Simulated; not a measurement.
# Charge state +1 of V_Li in LiNbF6 (R-3)

One charge state (+1) of a vacancy in LiNbF6 (R-3), run in a cell of 64 host atoms with 1 Li taken out.

Method: plane-wave PAW DFT, PBEsol and r2SCAN; relaxation and single points of a defect supercell at fixed charge in a uniform background.

In doubt: warnings of the run leave room for a lower electronic state, so energies may not be the lowest and differences between runs may mislead.

### Step 1. Set-up

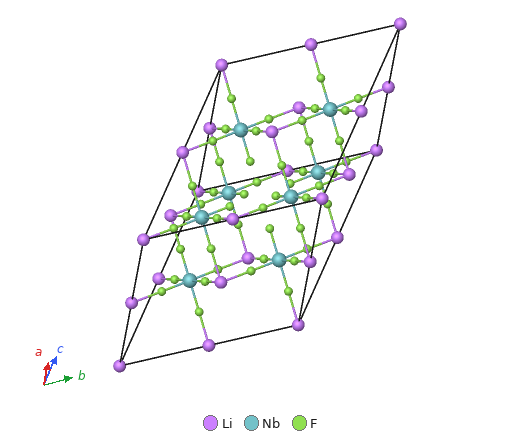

Start, viewed from a free direction; lithium purple, niobium teal, fluorine green. Bonds to atoms that aren't drawn are left out. Some periodic images of atoms are drawn too.

The cell holds 63 atoms: 7 Li, 8 Nb and 48 F. Cell: a = 11.121 Å, b = 11.121 Å, c = 11.121 Å, α = 60.0°, β = 60.0°, γ = 60.0°. It derives from LiNbF6 (space group R-3). Nearest the centre at fractional (0.250, 0.250, 0.750): F10 at 2.03 Å, F11 at 2.03 Å, F14 at 2.03 Å, F12 at 2.03 Å, F13 at 2.03 Å, F15 at 2.03 Å, Nb57 at 3.93 Å, Nb17 at 3.93 Å. The cell carries charge +1.

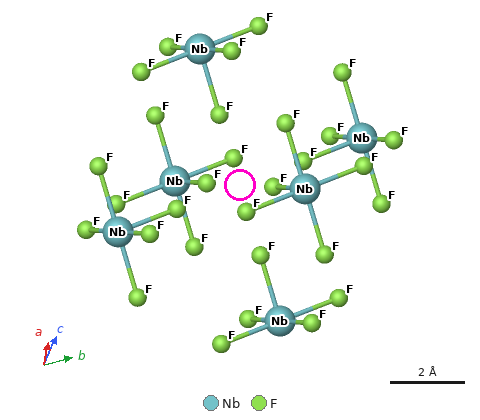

The atoms within 5 Å of the centre. A ring marks the centre wherever it is empty.

Structure file:

```xyz
63
Lattice="5.5583 3.2091 9.0824 -5.5583 3.2091 9.0824 0.0000 -6.4182 9.0824" Properties=species:S:1:pos:R:3 pbc="T T T"
Li    0.0000    0.0000    6.8118
Nb    0.0000    0.0000    0.0000
F    -1.4406   -0.8177    7.9843
F     0.0121    1.6565    7.9843
F     1.4285   -0.8388    7.9843
F     1.4406    0.8177    5.6393
F    -0.0121   -1.6565    5.6393
F    -1.4285    0.8388    5.6393
Nb    0.0000   -3.2091    4.5412
F    -1.4406   -4.0268   12.5255
F     0.0121   -1.5526   12.5255
F     1.4285   -4.0478   12.5255
F     1.4406   -2.3914   10.1805
F    -0.0121   -4.8656   10.1805
F    -1.4285   -2.3703   10.1805
Li   -2.7791    1.6045   11.3530
Nb   -2.7791    1.6045    4.5412
F    -4.2198    0.7868   12.5255
F    -2.7670    3.2610   12.5255
F    -1.3507    0.7658   12.5255
F    -1.3385    2.4223   10.1805
F    -2.7913   -0.0519   10.1805
F    -4.2076    2.4433   10.1805
Li   -2.7791   -1.6045   15.8942
Nb   -2.7791   -1.6045    9.0824
F    -4.2198   -2.4223   17.0667
F    -2.7670    0.0519   17.0667
F    -1.3507   -2.4433   17.0667
F    -1.3385   -0.7868   14.7217
F    -2.7913   -3.2610   14.7217
F    -4.2076   -0.7658   14.7217
Li    2.7791    1.6045   11.3530
Nb    2.7791    1.6045    4.5412
F     1.3385    0.7868   12.5255
F     2.7913    3.2610   12.5255
F     4.2076    0.7658   12.5255
F     4.2198    2.4223   10.1805
F     2.7670   -0.0519   10.1805
F     1.3507    2.4433   10.1805
Li    2.7791   -1.6045   15.8942
Nb    2.7791   -1.6045    9.0824
F     1.3385   -2.4223   17.0667
F     2.7913    0.0519   17.0667
F     4.2076   -2.4433   17.0667
F     4.2198   -0.7868   14.7217
F     2.7670   -3.2610   14.7217
F     1.3507   -0.7658   14.7217
Li    0.0000    3.2091   15.8942
Nb    0.0000    3.2091    9.0824
F    -1.4406    2.3914   17.0667
F     0.0121    4.8656   17.0667
F     1.4285    2.3703   17.0667
F     1.4406    4.0268   14.7217
F    -0.0121    1.5526   14.7217
F    -1.4285    4.0478   14.7217
Li    0.0000    0.0000   20.4355
Nb    0.0000    0.0000   13.6236
F    -1.4406   -0.8177   21.6080
F     0.0121    1.6565   21.6080
F     1.4285   -0.8388   21.6080
F     1.4406    0.8177   19.2629
F    -0.0121   -1.6565   19.2629
F    -1.4285    0.8388   19.2629
```

The host's dielectric constants go in as inputs: 2.11 for the electrons alone, 6.37 with the ions, from a response run on this crystal (DFPT, PBEsol) at that run's own cell.

The cell's shortest repeat is 11.1 Å.

Spin is on, and the cell's moment is fixed at 2 μB.

### Step 2. Relaxing the atoms, PBEsol

Each atom starts 0.05 Å or so off its site in a random direction: a symmetric start keeps its symmetry, and would miss off-centre moves and Jahn–Teller distortions. Forces are taken at one point at (¼, ¼, ¼). The cell holds 1 electron fewer than the neutral one, with a uniform background that keeps it neutral on the whole. The moment is locked at 2 μB to get this spin state; other moments, where tried, are runs of their own.

Input file qp1_M2.relax/input.yaml:

```yaml
crystal:
  lattice:
    - [2.77914158, 1.60453816, 4.54121163]
    - [-2.77914158, 1.60453816, 4.54121163]
    - [0.0, -3.20907626, 4.54121165]
  atoms:
    - { symbol: Li, position: [0.5, 0.5, 0.5] }
    - { symbol: Nb, position: [0.0, 0.0, 0.0] }
    - { symbol: F, position: [0.2419393, 0.76031231, 0.7559414] }
    - { symbol: F, position: [0.76031231, 0.7559414, 0.2419393] }
    - { symbol: F, position: [0.7559414, 0.2419393, 0.76031231] }
    - { symbol: F, position: [0.7580607, 0.23968769, 0.2440586] }
    - { symbol: F, position: [0.23968769, 0.2440586, 0.7580607] }
    - { symbol: F, position: [0.2440586, 0.7580607, 0.23968769] }
  supercell: [2, 2, 2]
  defects: [{ vacancy: 8 }]
total_charge: 1
basis:
  ecutwfc: 420
  xc_grid: 2
hamiltonian:
  xc: pbesol
kpoints:
  mp_grid: { grid: [1, 1, 1], shift: [0.25, 0.25, 0.25] }
magnetization:
  spin_polarized: true
  initial_magnetization: 2
  spin_locking: { lock_magnetization: hard }
scf:
  occupations: { method: fixed }
  max_iter: 100
output:
  forces: true
  charged_corrections: { epsilon: 2.11, static_epsilon: 6.37 }
relax:
  f_tol: 0.02
  max_steps: 80
  random_displacement: { amplitude: 0.05, seed: 841 }
checkpoint:
  write: "../qp1_M2.relax.run"
  compress: false
  write_wavefunctions: true
  write_every: 100000
```

Run with:

```sh
$ dft run input.yaml --threads 4 --pin off --max-ram 7536MiB --backend cpu --events-out ev --progress --plain --runs-dir out
```

Numbers of over 12 decimals in the logs are rounded to 6 here.

What it wrote:

```text
[... repeated set-up lines and file paths are left out, and long positions are rounded to six places ...]
Engine: dft, aarch64-unknown-linux-gnu
Pseudopotentials: kind: paw
Pseudopotential: Li, paw, valence charge 3, recommended cutoff 420 eV (normal), Li.paw
Pseudopotential: Nb, paw, valence charge 13, recommended cutoff 420 eV (normal), Nb.paw
Pseudopotential: F, paw, valence charge 7, recommended cutoff 420 eV (normal), F.paw
Functional definition: PBEsol
  exchange = pbesol_x
  correlation = pbesol_c
Crystal: 63 atoms, lattice volume = 972.017 Å³
Basis set: ecut = 420 eV, 18907 PW (Γ), exchange–correlation on 150×150×150 points (8 copies of the dense FFT grid, shifted against one another)
Bands: 294, of which v1, the nominal top of the filled ones, is band 230 counted from 1 (229 counted from 0)
Symmetry: 1 space group operations
k-points: 1
Non-local potential: Li, projectors of the file, l = 0: 3, l = 1: 2, l = 2: 1
Non-local potential: Nb, projectors of the file, l = 0: 3, l = 1: 2, l = 2: 2, l = 3: 1
Non-local potential: F, projectors of the file, l = 0: 2, l = 1: 2, l = 2: 1
PAW form: soft (Blöchl's): semilocal exchange-correlation on the pseudo side does not see the compensation charge
PAW frozen core: Nb, regenerated for the run's functional, and the local potential with it (the file was generated under x = pbe(κ = 0.804, μ = 0.219515), c = pbe(β = 0.066725))
PAW frozen core: F, regenerated for the run's functional, and the local potential with it (the file was generated under x = pbe(κ = 0.804, μ = 0.219515), c = pbe(β = 0.066725))
PAW one-centre angular grid: Li, 110 points (default); XC on 64 Gauss nodes
PAW one-centre angular grid: Nb, 590 points (default); XC on 64 Gauss nodes
PAW one-centre angular grid: F, 110 points (default); XC on 64 Gauss nodes
Initial density: superposition of atomic densities (chi_scale 0.1, normalization cell, long waves kept (reshape's long-wave potential 0.23 eV rms))
Starting moments: Σ|m| = 2 μB on 63 of 63 sites
Initial wavefunctions: pseudopotential atomic-orbital guess
Functional: x = pbesol(κ = 0.804, μ = 0.123457), c = pbesol(β = 0.046)
SCF iter   1: F=—  HF=-75871.745642 eV  |F-HF|=—  |Δ(HF+E_count)|=         —  Δρ=4.87e-2 (↑2.79e-2 ↓4.87e-2)  dr2=6.59e1  dr2_m=2.75e0  M=2.000 μB ∫|m|=2.168 μB  β_m=0.30  ethr=3.10e-3  ⟨swp⟩=6.0  Hψ=2074  notcnv=0  defer=114
preconditioner: auto → Resta (q_TF=auto, 2.408 Å⁻¹)  ε∞=3.7  [insulator: Δε(μ)=0.225 eV  Ē_g=14.231 eV  n_scr=258 (ndim 8)  ℏωp=23.3 eV  f_vac=0.214  ε∞_Penn≈3.7]
spin=Collinear: Resta preconditioning applied to the charge; magnetization (m = ρ↑ − ρ↓) channel mixes plain (no charge-response kernel on spin).
SCF iter   2: F=—  HF=-75866.651433 eV  |F-HF|=—  |Δ(HF+E_count)|=    5.09e0  Δρ=2.99e-2 (↑1.91e-2 ↓2.99e-2)  dr2=1.79e1  dr2_m=8.27e-1  M=2.000 μB ∫|m|=2.177 μB  β_m=0.30  ethr=3.10e-3  ⟨swp⟩=3.0  Hψ=1158  notcnv=0  defer=117
SCF iter   3: F=—  HF=-75864.564862 eV  |F-HF|=—  |Δ(HF+E_count)|=    2.09e0  Δρ=2.26e-2 (↑1.23e-2 ↓2.26e-2)  dr2=8.93e0  dr2_m=6.92e-1  M=2.000 μB ∫|m|=2.232 μB  β_m=0.41  ethr=3.10e-3  ⟨swp⟩=2.0  Hψ=1002  notcnv=0  defer=121
SCF iter   4: F=—  HF=-75864.197953 eV  |F-HF|=—  |Δ(HF+E_count)|=   3.67e-1  Δρ=2.07e-2 (↑9.02e-3 ↓2.07e-2)  dr2=7.53e0  dr2_m=5.88e-1  M=2.000 μB ∫|m|=2.253 μB  β_m=0.39  ethr=1.94e-3  ⟨swp⟩=2.0  Hψ=843  notcnv=0  defer=121
SCF iter   5: F=—  HF=-75863.855698 eV  |F-HF|=—  |Δ(HF+E_count)|=   3.42e-1  Δρ=1.97e-2 (↑4.33e-3 ↓1.97e-2)  dr2=6.02e0  dr2_m=7.73e-1  M=2.000 μB ∫|m|=2.305 μB  β_m=0.37  ethr=1.64e-3  ⟨swp⟩=2.0  Hψ=563  notcnv=0  defer=123
SCF iter   6: F=—  HF=-75863.927805 eV  |F-HF|=—  |Δ(HF+E_count)|=   7.21e-2  Δρ=1.59e-2 (↑4.27e-3 ↓1.59e-2)  dr2=3.52e0  dr2_m=4.52e-1  M=2.000 μB ∫|m|=2.332 μB  β_m=0.32  ethr=1.31e-3  ⟨swp⟩=2.0  Hψ=853  notcnv=0  defer=122
SCF iter   7: F=—  HF=-75863.927075 eV  |F-HF|=—  |Δ(HF+E_count)|=   7.30e-4  Δρ=2.85e-2 (↑3.04e-3 ↓2.85e-2)  dr2=1.19e1  dr2_m=1.60e0  M=2.000 μB ∫|m|=2.355 μB  β_m=0.29  ethr=7.65e-4  ⟨swp⟩=2.0  Hψ=549  notcnv=0  defer=120  recentre
SCF iter   8: F=—  HF=-75863.854702 eV  |F-HF|=—  |Δ(HF+E_count)|=   7.24e-2  Δρ=1.53e-2 (↑1.92e-3 ↓1.53e-2)  dr2=3.40e0  dr2_m=4.78e-1  M=2.000 μB ∫|m|=2.358 μB  β_m=0.31  ethr=7.65e-4  ⟨swp⟩=2.5  Hψ=740  notcnv=0  defer=121
SCF iter   9: F=—  HF=-75863.749286 eV  |F-HF|=—  |Δ(HF+E_count)|=   1.05e-1  Δρ=1.35e-2 (↑1.66e-3 ↓1.35e-2)  dr2=2.22e0  dr2_m=3.92e-1  M=2.000 μB ∫|m|=2.339 μB  β_m=0.43  ethr=7.40e-4  ⟨swp⟩=1.0  Hψ=470  notcnv=0  defer=119
SCF iter  10: F=—  HF=-75863.876582 eV  |F-HF|=—  |Δ(HF+E_count)|=   1.27e-1  Δρ=1.97e-2 (↑1.99e-3 ↓1.97e-2)  dr2=5.02e0  dr2_m=7.90e-1  M=2.000 μB ∫|m|=2.397 μB  β_m=0.31  ethr=4.83e-4  ⟨swp⟩=1.5  Hψ=544  notcnv=0  defer=120
SCF iter  11: F=—  HF=-75863.773550 eV  |F-HF|=—  |Δ(HF+E_count)|=   1.03e-1  Δρ=1.46e-2 (↑1.51e-3 ↓1.46e-2)  dr2=3.22e0  dr2_m=4.54e-1  M=2.000 μB ∫|m|=2.362 μB  β_m=0.25  ethr=4.83e-4  ⟨swp⟩=1.5  Hψ=474  notcnv=0  defer=120
SCF iter  12: F=—  HF=-75863.746531 eV  |F-HF|=—  |Δ(HF+E_count)|=   2.70e-2  Δρ=1.42e-2 (↑1.54e-3 ↓1.42e-2)  dr2=2.76e0  dr2_m=3.95e-1  M=2.000 μB ∫|m|=2.351 μB  β_m=0.21  ethr=4.83e-4  ⟨swp⟩=1.5  Hψ=474  notcnv=0  defer=120
SCF iter  13: F=—  HF=-75863.707570 eV  |F-HF|=—  |Δ(HF+E_count)|=   3.90e-2  Δρ=1.30e-2 (↑1.13e-3 ↓1.30e-2)  dr2=2.08e0  dr2_m=3.78e-1  M=2.000 μB ∫|m|=2.373 μB  β_m=0.17  ethr=4.83e-4  ⟨swp⟩=1.5  Hψ=617  notcnv=0  defer=120
SCF iter  14: F=—  HF=-75863.668065 eV  |F-HF|=—  |Δ(HF+E_count)|=   3.95e-2  Δρ=8.13e-3 (↑8.12e-4 ↓8.13e-3)  dr2=7.96e-1  dr2_m=1.53e-1  M=2.000 μB ∫|m|=2.330 μB  β_m=0.09  ethr=4.53e-4  ⟨swp⟩=1.0  Hψ=472  notcnv=0  defer=116
SCF iter  15: F=—  HF=-75863.657524 eV  |F-HF|=—  |Δ(HF+E_count)|=   1.05e-2  Δρ=6.48e-3 (↑8.56e-4 ↓6.48e-3)  dr2=5.17e-1  dr2_m=9.92e-2  M=2.000 μB ∫|m|=2.308 μB  β_m=0.11  ethr=1.73e-4  ⟨swp⟩=1.0  Hψ=472  notcnv=0  defer=118
SCF iter  16: F=—  HF=-75863.680728 eV  |F-HF|=—  |Δ(HF+E_count)|=   2.32e-2  Δρ=7.47e-3 (↑1.03e-3 ↓7.47e-3)  dr2=7.04e-1  dr2_m=1.12e-1  M=2.000 μB ∫|m|=2.324 μB  β_m=0.12  ethr=1.12e-4  ⟨swp⟩=2.0  Hψ=475  notcnv=0  defer=122
SCF iter  17: F=—  HF=-75863.666744 eV  |F-HF|=—  |Δ(HF+E_count)|=   1.40e-2  Δρ=5.88e-3 (↑8.01e-4 ↓5.88e-3)  dr2=3.71e-1  dr2_m=7.12e-2  M=2.000 μB ∫|m|=2.318 μB  β_m=0.12  ethr=1.12e-4  ⟨swp⟩=1.0  Hψ=472  notcnv=0  defer=119
SCF iter  18: F=—  HF=-75863.667463 eV  |F-HF|=—  |Δ(HF+E_count)|=   7.19e-4  Δρ=5.80e-3 (↑6.81e-4 ↓5.80e-3)  dr2=3.26e-1  dr2_m=7.54e-2  M=2.000 μB ∫|m|=2.329 μB  β_m=0.04  ethr=8.06e-5  ⟨swp⟩=1.0  Hψ=472  notcnv=0  defer=116
[...]
SCF iter  27: F=—  HF=-75864.333184 eV  |F-HF|=—  |Δ(HF+E_count)|=   1.78e-8  Δρ=1.28e-5 (↑7.21e-7 ↓1.28e-5)  dr2=1.81e-6  dr2_m=3.55e-7  M=2.000 μB ∫|m|=2.313 μB  β_m=0.26  ethr=5.86e-10  ⟨swp⟩=1.0  Hψ=490  notcnv=0  defer=98
iter 28 did not close the SCF: its close was put off for a magnetic moment that had not settled (scf_convergence_deferred on its scf_iter line)
SCF iter  28: F=-75864.333184 eV  HF=-75864.333184 eV  |F-HF|=2.74e-8  |Δ(HF+E_count)|=   3.28e-8  Δρ=1.79e-6 (↑4.11e-7 ↓1.79e-6)  dr2=3.39e-8  dr2_m=7.25e-9  M=2.000 μB ∫|m|=2.313 μB  β_m=0.27  ethr=2.17e-11  ⟨swp⟩=2.0  Hψ=1540  notcnv=0
SCF iter  29: F=—  HF=-75864.333184 eV  |F-HF|=—  |Δ(HF+E_count)|=  1.31e-10  Δρ=5.59e-6 (↑2.75e-7 ↓5.59e-6)  dr2=2.60e-7  dr2_m=6.93e-8  M=2.000 μB ∫|m|=2.313 μB  β_m=0.26  ethr=7.38e-12  ⟨swp⟩=1.0  Hψ=490  notcnv=0  defer=98  recentre
SCF iter  30: F=—  HF=-75864.333184 eV  |F-HF|=—  |Δ(HF+E_count)|=  2.76e-10  Δρ=3.63e-6 (↑2.10e-7 ↓3.63e-6)  dr2=1.20e-7  dr2_m=2.95e-8  M=2.000 μB ∫|m|=2.313 μB  β_m=0.18  ethr=7.38e-12  ⟨swp⟩=1.0  Hψ=490  notcnv=0  defer=98
iter 31 did not close the SCF: its close was put off for a magnetic moment that had not settled (scf_convergence_deferred on its scf_iter line)
SCF iter  31: F=-75864.333184 eV  HF=-75864.333184 eV  |F-HF|=8.15e-8  |Δ(HF+E_count)|=  3.20e-10  Δρ=3.38e-6 (↑1.76e-7 ↓3.38e-6)  dr2=9.89e-8  dr2_m=2.53e-8  M=2.000 μB ∫|m|=2.313 μB  β_m=0.13  ethr=7.38e-12  ⟨swp⟩=2.0  Hψ=880  notcnv=0
iter 32 did not close the SCF: its close was put off for a magnetic moment that had not settled (scf_convergence_deferred on its scf_iter line)
SCF iter  32: F=-75864.333184 eV  HF=-75864.333184 eV  |F-HF|=1.70e-8  |Δ(HF+E_count)|=  2.18e-10  Δρ=1.64e-6 (↑1.26e-7 ↓1.64e-6)  dr2=2.15e-8  dr2_m=6.11e-9  M=2.000 μB ∫|m|=2.313 μB  β_m=0.15  ethr=7.38e-12  ⟨swp⟩=1.0  Hψ=1086  notcnv=0
iter 33 did not close the SCF: its close was put off for a magnetic moment that had not settled (scf_convergence_deferred on its scf_iter line)
SCF iter  33: F=-75864.333184 eV  HF=-75864.333184 eV  |F-HF|=7.49e-9  |Δ(HF+E_count)|=  5.82e-11  Δρ=1.14e-6 (↑1.05e-7 ↓1.14e-6)  dr2=9.75e-9  dr2_m=2.98e-9  M=2.000 μB ∫|m|=2.313 μB  β_m=0.23  ethr=4.68e-12  ⟨swp⟩=1.0  Hψ=1086  notcnv=0
iter 34 did not close the SCF: its close was put off for a magnetic moment that had not settled (scf_convergence_deferred on its scf_iter line)
SCF iter  34: F=-75864.333184 eV  HF=-75864.333184 eV  |F-HF|=6.35e-8  |Δ(HF+E_count)|=  3.49e-10  Δρ=2.99e-6 (↑6.75e-8 ↓2.99e-6)  dr2=7.66e-8  dr2_m=1.98e-8  M=2.000 μB ∫|m|=2.313 μB  β_m=0.18  ethr=2.12e-12  ⟨swp⟩=1.0  Hψ=1086  notcnv=0  recentre
SCF iter  35: F=-75864.333184 eV  HF=-75864.333184 eV  |F-HF|=8.73e-10  |Δ(HF+E_count)|=  1.89e-10  Δρ=3.83e-7 (↑5.81e-8 ↓3.83e-7)  dr2=1.14e-9  dr2_m=3.24e-10  M=2.000 μB ∫|m|=2.313 μB  ethr=2.12e-12  ⟨swp⟩=1.0  Hψ=1086  notcnv=0
SCF 6 converged in 35 iterations: F = -75864.333184 eV  dr2 = 1.14e-9
relax step   6: F+E_penalty+E_count = -75864.33318383 eV  Δ(F+E_penalty+E_count) = -1.164e-3 eV  max|allowed force component| = 1.283e-2 eV/Å  Δτ_max = 0.0259 Å  (35 SCF iters, accepted)
NSCF: frozen V_eff on 1 k-points
the band table was solved once a step of the walk had ended and its energy, with any forces and stress, was formed, with the checks that follow a solve (2358 applications of the Hamiltonian). They found nothing against the state; [...]
SCF converged after 35 iterations
Stability checked in part: among states of this total moment the steps that led to this state did not find it unstable. No probe was made; neither looks for a lower state of another moment (fixed_total_moment; see scf.lower_state_search)
Magnetization: 2.0000 μB (231.0000 up, 229.0000 down)
Absolute magnetization: 2.3137 μB (∫|ρ↑−ρ↓|, with the PAW one-centre terms)
Spin contamination: 0.0016 ħ² per cell (⟨S²⟩ above its minimum at these occupations)
Per-site moments (μB) at R_I (Å): [(-0.000274582, 0.834350), (-0.00750298, 0.766495), (0.038192, 0.786141), [... 60 left out ...]
Free energy (F): -75864.333184 eV
Harris-Foulkes:  -75864.333184 eV  (|F-HF|=8.73e-10)
Internal energy: -75864.333184 eV  (E = F + TS)
E sigma→0 (E₀):  -75864.333184 eV
Fermi energy:    -1.250178 (↑ -1.289673, ↓ -1.250178) eV
--- Per-component energies (eV) ---
  E_band       = -5750.296937
  E_kinetic    = 13132.430262
  E_local      = -48764.264774  (includes V_loc(G=0)·N_el)
  E_nonlocal   = 4220.868085
  E_hartree    = 18175.914289
  E_xc         = -5208.659381
  E_vxc        = -6613.953929  (∫ρ·V_xc dr)
  E_paw        = -33547.125858  (= ΣΔE_a)
  E_vpaw       = -4077.303012  (= ΣTr[D̂ρ^β])
  E_aug_tail   = 0.097992  (compensation charges beyond the density's cutoff)
  E_ewald      = -23877.140716
  E_core_change = 3.546918  (= ΣΔE_core)
  E_smearing   = -0.000000  (= −TS)
  E_closure    = -0.000000  (closes the sum)
  E_deformation_potential = 9.506664  (in the stress; not in F)
  Σ components = -75864.333184   (vs F -75864.333184, Δ=0.00e0)
--- Forces (eV/Å), atoms counted from 1 ---
  atom   1  Li     0.00018432     0.00095043    -0.00109498
  atom   2  Nb    -0.00025847    -0.00174513     0.01064119
  [... 7 atoms left out ...]
  atom  10  F     -0.00238385    -0.00394784    -0.00049926
  atom  11  F     -0.00098868     0.00193994    -0.00011840
  atom  12  F      0.00317919     0.00421411     0.00457617
  atom  13  F      0.00111542    -0.00260139    -0.00204561
  atom  14  F     -0.00056677    -0.00398430    -0.00238034
  atom  15  F     -0.00055221     0.00500478     0.00051801
  [... 1 atom left out ...]
  atom  17  Nb    -0.00096551     0.00547506    -0.00334790
  [... 15 atoms left out ...]
  atom  33  Nb     0.00034246    -0.01180124    -0.01282727
  [... 7 atoms left out ...]
  atom  41  Nb    -0.00045448     0.00589830     0.00935597
  [... 15 atoms left out ...]
  atom  57  Nb    -0.00097689    -0.00063462    -0.00554800
  [... 6 atoms left out ...]
  max |Σ_I F_I| component: 9.23e-6 eV/Å
--- Charged-cell corrections in eV (Makov–Payne, q = +1.000 e, ε = 6.370) ---
  F (periodic)     = -75864.333184  (uncorrected; the corrections below are reported, never added to it)
  E_corr1          = +0.329557  (monopole, q²α_M/2εL)
  F Makov-Payne    = -75864.003627  (F + E_corr1; no measured alignment; for a localised charge, not one spread in a band: unchecked)
  no potential alignment in this run, which stands beside a crystal: run the host's input off dft write-host-input, and read the two finished runs by dft place-levels (neither reads a slab, a wire or a sheet, whose cell leaves a vacuum)
--- Band table (eV) ---
  k-point 0 ↑: bands = ["-54.7269", "-54.7267", "-54.7267", "-54.7265", [... 286 left out ...] "12.3373", "12.4267", "12.4285", "12.6323"]
  k-point 0 ↓: bands = ["-54.7376", "-54.7374", "-54.7374", "-54.7371", [... 286 left out ...] "12.3581", "12.4475", "12.4495", "12.6477"]
--- Relaxed structure (6 steps of the walk, 6 accepted, 0 SCFs on fresh bases) ---
  F+E_penalty+E_count = -75864.33318383 eV   max|allowed force component| = 1.283e-2 eV/Å
  atoms:
    - { symbol: Li, position: [0.250343, 0.249157, 0.249716] }
    - { symbol: Nb, position: [0.001661, 7.60422905489131e-5, -0.001669] }
    [... 7 atoms left out ...]
    - { symbol: F, position: [0.119752, 0.379963, 0.880294] }
    - { symbol: F, position: [0.383251, 0.378256, 0.621091] }
    - { symbol: F, position: [0.378776, 0.117101, 0.882690] }
    - { symbol: F, position: [0.381449, 0.120431, 0.616376] }
    - { symbol: F, position: [0.120359, 0.117698, 0.877933] }
    - { symbol: F, position: [0.119241, 0.381362, 0.619003] }
    [... 1 atom left out ...]
    - { symbol: Nb, position: [0.001348, 0.497858, -0.001281] }
    [... 15 atoms left out ...]
    - { symbol: Nb, position: [0.499443, 0.000475, -0.001666] }
    [... 7 atoms left out ...]
    - { symbol: Nb, position: [0.499317, -5.7103749177445096e-5, 0.500542] }
    [... 15 atoms left out ...]
    - { symbol: Nb, position: [0.499771, 0.498039, 0.500564] }
    [... 6 atoms left out ...]
```

Run time: 10 min. Hardware: 4 threads of Arm Neoverse V1, shared host; peak memory 3.1 GiB; 39 min of CPU time.

[end of part 1 of 2]

[Logs are printed without paths, hosts, clocks, repeated set-up lines and the standing remarks that a program may print on its own settings, such as how far it seeks lower states.]

[Hosts, paths, dates, database ids (printed as entryN), source tags and the programs' standing remarks are cut or masked in the printed files.]

[A defect's name tells the site on which it was built; relaxed atoms can leave that site.]

[For some hosts the program warned that the k-mesh of the response run may be too coarse for force constants and the static dielectric constant; such warnings are not shown here.]
